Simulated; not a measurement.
**Hf$_{31}$GeN$_{16}$: single-point calculation (part 1 of 2)**

- system: Hf$_{31}$GeN$_{16}$ (defect cell, 48 atoms in the cell)
- method: DFT PBE, scalar-relativistic, plane waves, PAW, spin-polarised

The structure derives from a Materials Project entry.

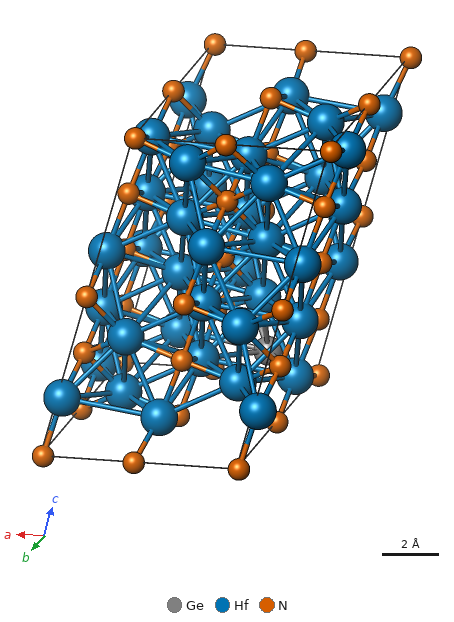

Fig. 1: The structure as given in the input (ball-and-stick view of the cell of the calculation, seen at an oblique angle). An atom can appear more than once, as a periodic image.

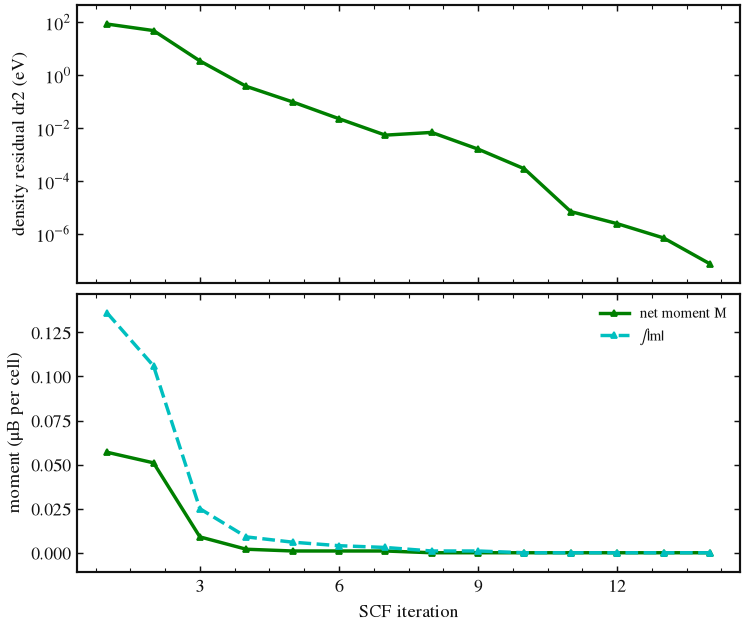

Fig. 2: Convergence of the self-consistent field: density residual dr2 and magnetic moment against the SCF iteration. The residual falls almost steadily, with no more than small rises. The net moment stays at 0.0 μB per cell, and ∫|m| falls to zero.

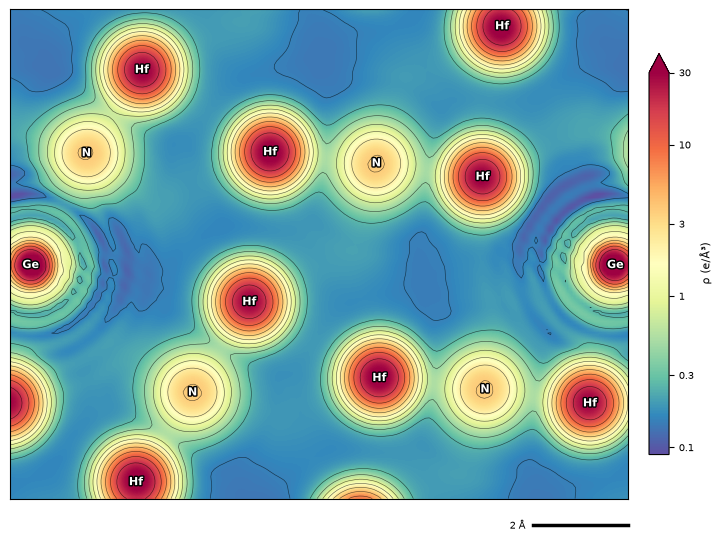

Fig. 3: Valence pseudo-density on the (11̄0) plane of the calculation cell. Atoms in the plane: Ge, Hf and N. Hf–N (2.11 Å): ρ is about 0.79 e/Å³ halfway. Hf–Ge (2.96 Å): ρ is about 0.16 e/Å³ halfway. Hf–N (2.23 Å): ρ is about 0.57 e/Å³ halfway. Hf–N (2.25 Å): the density is about 0.53 e/Å³ at the midpoint. Away from the nuclei the density in this plane falls to 0.09 e/Å³ at its lowest. In a PAW calculation such maps are meaningful between the atoms, not at the nuclei.

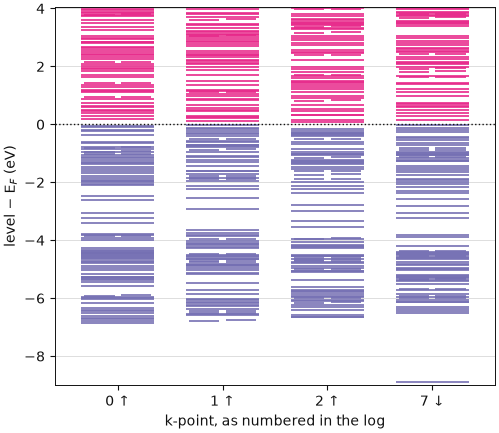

Fig. 4: Kohn–Sham levels near the Fermi level (dotted) at the few k-points that the log prints; levels within 0.02 eV of each other stand side by side. The system is metallic on the full mesh.

These pictures come from the run below.

Input:
```yaml
crystal:
  lattice:
    - [5.313124, 5.313124, -3.242098]
    - [-5.313124, 5.313124, 3.242098]
    - [5.313124, -5.313124, 9.726295]
  atoms:
    - { symbol: Ge, position: [0.265305521, 0.035649201, 0.0760554411], spin: 0.2 }
    - { symbol: Hf, position: [0.3002634948, 0.3111439661, 0.3271584703] }
    - { symbol: Hf, position: [0.7924028647, 0.5573828952, 0.0789344952] }
    - { symbol: Hf, position: [0.2975063895, 0.5618434619, 0.5787262612] }
    - { symbol: Hf, position: [0.2992560253, 0.8138293111, 0.8319625089] }
    - { symbol: Hf, position: [0.7938368298, 0.8130723353, 0.327686376] }
    - { symbol: Hf, position: [0.7958345887, 0.0634019093, 0.578652045] }
    - { symbol: Hf, position: [0.7954123653, 0.3092462528, 0.8293148422] }
    - { symbol: Hf, position: [0.1997028064, 0.6839744814, 0.1704270597] }
    - { symbol: Hf, position: [0.2032290213, 0.9378596775, 0.4213136149] }
    - { symbol: Hf, position: [0.2032181232, 0.1875515532, 0.6724101647] }
    - { symbol: Hf, position: [0.7003955468, 0.1889610072, 0.1711903455] }
    - { symbol: Hf, position: [0.7105680349, 0.4488019171, 0.4277976567] }
    - { symbol: Hf, position: [0.200831931, 0.4437557561, 0.9187712606] }
    - { symbol: Hf, position: [0.7046540818, 0.6904019824, 0.6712198351] }
    - { symbol: Hf, position: [0.7035906509, 0.936462358, 0.914772078] }
    - { symbol: Hf, position: [0.0279160077, 0.2823494917, 0.0792373729] }
    - { symbol: Hf, position: [0.0195924245, 0.5321798046, 0.3285915235] }
    - { symbol: Hf, position: [0.5164804151, 0.7846340522, 0.0774303307] }
    - { symbol: Hf, position: [0.0207505776, 0.7858067313, 0.5806091799] }
    - { symbol: Hf, position: [0.0304468442, 0.0385012785, 0.8346170926] }
    - { symbol: Hf, position: [0.5142743178, 0.035603782, 0.3261818366] }
    - { symbol: Hf, position: [0.5147678934, 0.282854455, 0.5788719156] }
    - { symbol: Hf, position: [0.5160700001, 0.5303326275, 0.827846652] }
    - { symbol: Hf, position: [-0.0162375761, 0.9652203086, 0.1725643902] }
    - { symbol: Hf, position: [-0.012063719, 0.218336013, 0.4224071048] }
    - { symbol: Hf, position: [0.4776663105, 0.463968355, 0.170331599] }
    - { symbol: Hf, position: [-0.0138024191, 0.4697488238, 0.6724518329] }
    - { symbol: Hf, position: [-0.0188533322, 0.7148874634, 0.9208954545] }
    - { symbol: Hf, position: [0.4807804874, 0.7206632667, 0.4205254063] }
    - { symbol: Hf, position: [0.4798863294, 0.9675806468, 0.6694938162] }
    - { symbol: Hf, position: [0.4758012718, 0.2140863678, 0.9228559598] }
    - { symbol: "N", position: [-0.0135455268, -0.0046403141, -0.0020588463], spin: 0.2 }
    - { symbol: "N", position: [0.002788544, 0.2490747311, 0.2494336415] }
    - { symbol: "N", position: [0.4951189876, 0.5014487437, -0.0009524347] }
    - { symbol: "N", position: [0.0045475463, 0.5017903051, 0.501068813] }
    - { symbol: "N", position: [0.0024378542, 0.753492294, 0.7520178411] }
    - { symbol: "N", position: [0.4946212809, 0.7501851682, 0.2470299787] }
    - { symbol: "N", position: [0.4992223252, 0.002653738, 0.4981674813] }
    - { symbol: "N", position: [0.4989093277, 0.2488138719, 0.7514848255] }
    - { symbol: "N", position: [-0.0053699068, 0.4978872603, -0.0006479998] }
    - { symbol: "N", position: [-0.0044835891, 0.7469269342, 0.2492904269] }
    - { symbol: "N", position: [-0.0017762209, 0.000116113, 0.4996833834] }
    - { symbol: "N", position: [0.5220952763, -0.0015084107, -0.0026734909], spin: 0.2 }
    - { symbol: "N", position: [0.5244730695, 0.2677465323, 0.264047251], spin: 0.2 }
    - { symbol: "N", position: [-0.0026691703, 0.2502201815, 0.7493142637] }
    - { symbol: "N", position: [0.5025072342, 0.5029402554, 0.5007258384] }
    - { symbol: "N", position: [0.4998643657, 0.7495333328, 0.7483250314] }
magnetization:
  spin_polarized: true
basis:
  ecutwfc: 420
  fft_grid_basis: typed
kpoints:
  mp_grid: { grid: [2, 2, 2] }
hamiltonian:
  xc: pbe
  pseudopotentials: { kind: paw }
scf:
  occupations: { method: gaussian, width: 0.05 }
output:
  forces: true
  stress: false
  eigenvalues: true
  bader: true
  write_density: true
  volumetric_format: npy
  populations: true
```

Command:
```bash
dft run input.yaml --threads 8 --pin off --max-ram 16384MiB --backend cpu --events-out ev --progress --plain --runs-dir out
```

What the program printed:
```
Engine: dft, aarch64-unknown-linux-gnu
Pseudopotentials: kind: paw
Pseudopotential: Ge, paw, valence charge 14, recommended cutoff 420 eV (normal), Ge.paw
Pseudopotential: Hf, paw, valence charge 26, recommended cutoff 420 eV (normal), Hf.paw
Pseudopotential: N, paw, valence charge 5, recommended cutoff 420 eV (normal), N.paw
Functional definition: PBE
  parameter kappa = 0.804
  parameter beta = 0.06672455060314922
  exchange = pbe_x(kappa = kappa, mu = beta*pi^2/3)
  correlation = pbe_c(beta = beta)
Crystal: 48 atoms, lattice volume = 732.177 Å³
Basis set: ecut = 420 eV, 14327 PW (Γ), exchange–correlation on 120×120×180 points (8 copies of the dense FFT grid, shifted against one another)
Bands: 541, of which v1, the nominal top of the filled ones, is band 450 counted from 1 (449 counted from 0)
Symmetry: 1 space group operations
Space group: P1 (ITA 1), of the structure as read, at distance tolerance 9.0e-5 Å
Magnetic group: BNS 1.1 (UNI 1), of the structure as read, at distance tolerance 9.0e-5 Å
k-points: 8
Non-local potential: Ge, projectors of the file, l = 0: 2, l = 1: 2, l = 2: 3, l = 3: 1
Non-local potential: Hf, projectors of the file, l = 0: 3, l = 1: 2, l = 2: 2, l = 3: 3
Non-local potential: N, projectors of the file, l = 0: 2, l = 1: 2, l = 2: 1
PAW form: soft (Blöchl's): semilocal exchange-correlation on the pseudo side does not see the compensation charge
PAW one-centre angular grid: Ge, 590 points (default); XC on 64 Gauss nodes
PAW one-centre angular grid: Hf, 590 points (default); XC on 64 Gauss nodes
PAW one-centre angular grid: N, 110 points (default); XC on 64 Gauss nodes
Initial density: superposition of atomic densities (chi_scale 0.1, normalization cell, long waves kept (reshape's long-wave potential 0.30 eV rms))
Starting moments: Σ|m| = 0.8 μB on 4 of 48 sites
Initial wavefunctions: pseudopotential atomic-orbital guess
Functional: x = pbe(κ = 0.804, μ = 0.2195149727645171), c = pbe(β = 0.06672455060314922)
SCF iter   1: F=—  HF=-497857.551332 eV  |F-HF|=—  |Δ(HF+E_count)|=         —  Δρ=2.75e-2 (↑2.75e-2 ↓2.45e-2)  dr2=8.53e1  dr2_m=5.26e-2  M=0.057 μB ∫|m|=0.136 μB  β_m=0.30  ethr=3.10e-3  ⟨swp⟩=4.5  Hψ=24128  notcnv=0  defer=387
Mixer restart at iter 1: flushing history
preconditioner: auto → Kerker (q_TF=auto, 2.824 Å⁻¹)  [metal: Δε(μ)=0.046 eV  Ē_g=17.505 eV  σ=0.050 eV  W_gap=0.46  n_scr=284 (ndim 8)  ℏωp=39.7 eV  f_vac=0.000  D(μ)=16.15/eV (n_scr^D=96)]
spin=Collinear: Kerker preconditioning applied to the charge; magnetization (m = ρ↑ − ρ↓) channel mixes plain (no charge-response kernel on spin).
SCF iter   2: F=—  HF=-497854.184954 eV  |F-HF|=—  |Δ(HF+E_count)|=    3.37e0  Δρ=1.90e-2 (↑1.90e-2 ↓1.74e-2)  dr2=4.84e1  dr2_m=2.87e-2  M=0.051 μB ∫|m|=0.106 μB  β_m=0.63  ethr=3.10e-3  ⟨swp⟩=2.0  Hψ=13949  notcnv=0  defer=1029
SCF iter   3: F=—  HF=-497855.255751 eV  |F-HF|=—  |Δ(HF+E_count)|=    1.07e0  Δρ=6.44e-3 (↑6.22e-3 ↓6.44e-3)  dr2=3.47e0  dr2_m=2.83e-4  M=0.009 μB ∫|m|=0.025 μB  β_m=0.71  ethr=3.10e-3  ⟨swp⟩=2.0  Hψ=10192  notcnv=0  defer=1328
SCF iter   4: F=—  HF=-497855.398274 eV  |F-HF|=—  |Δ(HF+E_count)|=   1.43e-1  Δρ=3.10e-3 (↑3.10e-3 ↓3.10e-3)  dr2=3.81e-1  dr2_m=4.56e-5  M=0.002 μB ∫|m|=0.009 μB  β_m=0.63  ethr=3.85e-4  ⟨swp⟩=2.2  Hψ=17312  notcnv=0  defer=1330
SCF iter   5: F=—  HF=-497855.291769 eV  |F-HF|=—  |Δ(HF+E_count)|=   1.07e-1  Δρ=1.64e-3 (↑1.60e-3 ↓1.64e-3)  dr2=9.84e-2  dr2_m=2.30e-5  M=0.001 μB ∫|m|=0.006 μB  β_m=0.73  ethr=4.23e-5  ⟨swp⟩=2.0  Hψ=15934  notcnv=0  defer=1330
preconditioner: auto → Resta (q_TF=auto, 2.824 Å⁻¹)  ε∞=6.0  [insulator: Δε(μ)=0.077 eV  Ē_g=17.776 eV  σ=0.050 eV  W_gap=0.53  n_scr=284 (ndim 8)  ℏωp=39.7 eV  f_vac=0.000  D(μ)=17.44/eV (n_scr^D=114)  ε∞_Penn≈6.0]
spin=Collinear: Resta preconditioning applied to the charge; magnetization (m = ρ↑ − ρ↓) channel mixes plain (no charge-response kernel on spin).
SCF iter   6: F=—  HF=-497855.369443 eV  |F-HF|=—  |Δ(HF+E_count)|=   7.77e-2  Δρ=7.17e-4 (↑7.14e-4 ↓7.17e-4)  dr2=2.29e-2  dr2_m=2.76e-6  M=0.001 μB ∫|m|=0.004 μB  β_m=0.62  ethr=1.09e-5  ⟨swp⟩=2.0  Hψ=14116  notcnv=0  defer=1330
SCF iter   7: F=—  HF=-497855.361984 eV  |F-HF|=—  |Δ(HF+E_count)|=   7.46e-3  Δρ=2.69e-4 (↑2.69e-4 ↓2.68e-4)  dr2=5.49e-3  dr2_m=1.41e-6  M=0.001 μB ∫|m|=0.003 μB  β_m=0.77  ethr=2.55e-6  ⟨swp⟩=2.0  Hψ=15812  notcnv=0  defer=1330
SCF iter   8: F=—  HF=-497855.361907 eV  |F-HF|=—  |Δ(HF+E_count)|=   7.72e-5  Δρ=1.77e-4 (↑1.74e-4 ↓1.77e-4)  dr2=6.95e-3  dr2_m=3.93e-7  M=0.000 μB ∫|m|=0.001 μB  β_m=0.70  ethr=6.10e-7  ⟨swp⟩=2.0  Hψ=15860  notcnv=0  defer=1330
SCF iter   9: F=—  HF=-497855.361634 eV  |F-HF|=—  |Δ(HF+E_count)|=   2.73e-4  Δρ=7.78e-5 (↑7.65e-5 ↓7.78e-5)  dr2=1.63e-3  dr2_m=6.82e-8  M=0.000 μB ∫|m|=0.001 μB  β_m=0.64  ethr=6.10e-7  ⟨swp⟩=2.0  Hψ=9540  notcnv=0  defer=1330
SCF iter  10: F=—  HF=-497855.361541 eV  |F-HF|=—  |Δ(HF+E_count)|=   9.34e-5  Δρ=3.69e-5 (↑3.69e-5 ↓3.66e-5)  dr2=2.94e-4  dr2_m=5.99e-9  M=0.000 μB ∫|m|=0.000 μB  β_m=0.57  ethr=1.81e-7  ⟨swp⟩=2.0  Hψ=9344  notcnv=0  defer=1330
SCF iter  11: F=—  HF=-497855.361517 eV  |F-HF|=—  |Δ(HF+E_count)|=   2.38e-5  Δρ=1.58e-5 (↑1.58e-5 ↓1.56e-5)  dr2=7.16e-6  dr2_m=1.53e-9  M=0.000 μB ∫|m|=0.000 μB  β_m=0.64  ethr=3.26e-8  ⟨swp⟩=1.6  Hψ=8706  notcnv=0  defer=1330
SCF iter  12: F=—  HF=-497855.361482 eV  |F-HF|=—  |Δ(HF+E_count)|=   3.45e-5  Δρ=7.78e-6 (↑7.78e-6 ↓7.77e-6)  dr2=2.51e-6  dr2_m=4.43e-10  M=0.000 μB ∫|m|=0.000 μB  β_m=0.74  ethr=7.95e-10  ⟨swp⟩=2.1  Hψ=15910  notcnv=0  defer=1330
SCF iter  13: F=—  HF=-497855.361484 eV  |F-HF|=—  |Δ(HF+E_count)|=   1.52e-6  Δρ=3.17e-6 (↑3.17e-6 ↓3.16e-6)  dr2=7.26e-7  dr2_m=1.11e-10  M=0.000 μB ∫|m|=0.000 μB  β_m=0.65  ethr=2.79e-10  ⟨swp⟩=2.0  Hψ=15860  notcnv=0  defer=1330
SCF iter  14: F=-497855.361484 eV  HF=-497855.361484 eV  |F-HF|=9.01e-8  |Δ(HF+E_count)|=   2.03e-7  Δρ=1.56e-6 (↑1.53e-6 ↓1.56e-6)  dr2=7.66e-8  dr2_m=4.32e-11  M=0.000 μB ∫|m|=0.000 μB  ethr=1.11e-11  ⟨swp⟩=10.4  Hψ=50623  notcnv=0
SCF 1 converged in 14 iterations: F = -497855.361484 eV  dr2 = 7.66e-8
  greatest PAW one-centre occupation: 0.998 electrons in one spin orbital (limit 2), on the Ge atom at site 0 (counted from 0), in its partial waves of l = 2
WARN: the starting moments were not kept: the SCF closed with an absolute magnetisation of 6.3e-5 μB, where they sum to 0.8 μB in size (4 sites). That is at most 0.1 of that sum. Measured as dr2_m measures the in/out step, that magnetisation stands 3.8e-11 eV from none, at or under the dr2_threshold of 1.0e-7 eV: it is no larger than a step whose dr2_m would equal this threshold. The system may hold no moment; this SCF shows only that its start led to no more than that. To try another start: raise the starting moments (crystal.atoms[].spin, magnetization.per_species, magnetization.initial_magnetization, or on a non-collinear deck that types none of these the spinor_matrix: blocks that start its atoms; where the total moment is fixed, keep their sum and leave initial_magnetization as it is; typed ones take the place of any that the run laid by itself, positive ones on a crystal's lanthanoids without a Hubbard term where scf.initial_density.shell_occupations: [] is typed) or, if the notice of its spin-set hold's release reads "site moments contracting" or "site moments show no strong build", lengthen the hold (scf.mixing.spin_hold: { on: { confirm: 4 } }). Each may lead to a state that holds a moment. A second SCF, from the converged charge density, with the starting moments and any scf.initial_density.shell_occupations laid on it anew, would have followed, and was not run: the deck does not ask for one (magnetization.retry_lost_moments is false, the default). To let it run, set magnetization.retry_lost_moments: true and run the deck again, where that key's refused combinations let it; where memory then withholds it, that run's warning says so.
some or all of what a close reads of its open shells is tried by no SCF: some or all of their fillings by name were not asked, since the model of its bands would take too long in so large a cell. Whether a lower state lies along it is not known (a run that goes on reads the state that it goes on from)
SCF converged after 14 iterations
Magnetization: 0.0000 μB (450.0000 up, 450.0000 down)
Absolute magnetization: 0.0001 μB (∫|ρ↑−ρ↓|, with the PAW one-centre terms)
Spin contamination: 0.0000 ħ² per cell (⟨S²⟩ above its minimum at these occupations)
Per-site moments (μB) at R_I (Å): [(-3.2771109638680826e-7, 0.8722266984714466), (4.7097502389545803e-7, 0.923298608287501), (-7.371406122790433e-7, 0.9178993631757029), (-1.2136623655454902e-7, 0.9096581534014446), (5.50319457799761e-7, 0.9219981730799106), (-1.490215735509756e-7, 0.9190949845052181), (4.5999665407482316e-8, 0.9137209191483103), (1.1843924926515246e-7, 0.9115376407018116), (4.1885405404978543e-7, 0.9146625689467952), (1.7575273977323722e-8, 0.9181870198660795), (1.0446291972188089e-7, 0.9181580998940527), (1.8364249666524992e-6, 0.898808987749815), (3.934097672238219e-7, 0.8708547714652578), (-3.1395331038474287e-7, 0.914836305072916), (-3.81046463083956e-7, 0.9147442558607854), (8.170297127448864e-7, 0.8671877656228004), (-4.63891421066824e-8, 0.9215336153276016), (-1.4101829665884257e-7, 0.9144474431466711), (1.624395101363194e-7, 0.912302320217746), (-4.52421594660723e-8, 0.9177699220565017), (-2.4063431415707187e-8, 0.9256793137121626), (1.1522724326038986e-7, 0.9138912845378732), (1.8335906134533078e-7, 0.9186859212414239), (-4.4287349380859905e-7, 0.9179647757275887), (1.120261491159538e-6, 0.9151323644761765), (2.809352219219238e-7, 0.9164502710333515), (9.772878576076615e-7, 0.9117169430884664), (2.4997113971130387e-7, 0.9193062093863821), (2.752871730015026e-7, 0.9167388099699446), (-3.0318628953187765e-7, 0.9193931074276462), (3.0138508287541837e-7, 0.9201813406705682), (5.493032168656792e-7, 0.9118830576751904), (-8.109799487983757e-7, 0.8722266984714466), (-1.5642420400944034e-7, 0.923298608287501), (2.0817603260270363e-7, 0.914836305072916), (8.911046854624046e-9, 0.9096581534014446), (-1.0000922501464082e-7, 0.9198664970578091), (-1.996660161582351e-7, 0.9146625689467952), (-2.50632623088256e-8, 0.9181870198660795), (-1.1745397325799465e-7, 0.9179647757275887), (-1.2316700595296664e-7, 0.9115376407018116), (-1.2329476735755942e-7, 0.9144474431466711), (-8.659494904445426e-8, 0.9164502710333515), (-7.909152557453916e-7, 0.8671877656228004), (-1.0758835430256666e-6, 0.8708547714652578), (-1.7856606512848657e-7, 0.9137209191483103), (-3.4131084456607937e-8, 0.9127071198118749), (2.8197852319191894e-8, 0.9051045953080944)]
Free energy (F): -497855.361484 eV
Harris-Foulkes:  -497855.361484 eV  (|F-HF|=9.01e-8)
Internal energy: -497855.339497 eV  (E = F + TS)
E sigma→0 (E₀):  -497855.350490 eV
Entropy (-TS):   -0.021987 eV (-0.458 meV/atom)
Fermi energy:    20.734889 eV
--- Per-component energies (eV) ---
  E_band       = 2833.229502
  E_kinetic    = 15382.526337
  E_local      = -158080.129492  (includes V_loc(G=0)·N_el)
  E_nonlocal   = -37421.849336
  E_hartree    = 74517.205850
  E_xc         = -10361.869317
  E_vxc        = -9573.879990  (∫ρ·V_xc dr)
  E_paw        = -218811.882052  (= ΣΔE_a)
  E_vpaw       = 43492.189012  (= ΣTr[D̂ρ^β])
  E_aug_tail   = 0.001803  (compensation charges beyond the density's cutoff)
  E_ewald      = -163079.343291
  E_smearing   = -0.021987  (= −TS)
  E_closure    = 0.000000  (closes the sum)
  Σ components = -497855.361484   (vs F -497855.361484, Δ=0.00e0)
```

Timing: the run behind this (48 atoms in its input) took 8.4 min of wall time on 8 threads of Arm Neoverse N1, with a peak memory of 10 GiB. The host was shared with other jobs. The program was a development build.
